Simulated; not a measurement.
# Migration path: V_O in KTaO₃

An O vacancy in KTaO₃ (Pm3̄m), in a supercell of 80 atoms with charge +2. A path for an O atom between two relaxed sites was found by the nudged elastic band method with three images, the highest of which climbs to the saddle (PBEsol). Points are images; the line only guides the eye.

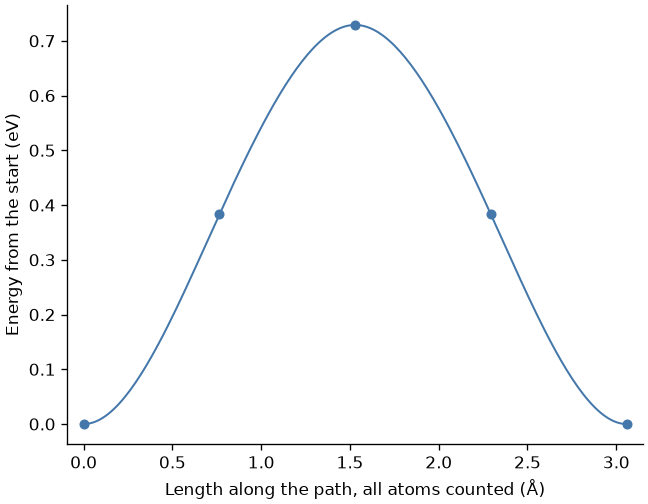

The barrier is 0.73 eV, the same both ways to within 0.01 eV. At the highest image the moving O atom is 1.80 Å from its nearest neighbour, a Ta atom, against 1.92 Å at the start. With an assumed attempt frequency of 10¹³ per second, that means about 7.5 × 10⁶ hops per second at 600 K. Charged cells stand in a uniform background.

Values given without a source come from calculations.

The run (nudged elastic band, PBEsol, K16Ta16O47, 79 atoms, charge +2, k-mesh 1×1×1, cutoff 420 eV) took 11 min on 8 threads of Arm Neoverse N1, shared host.
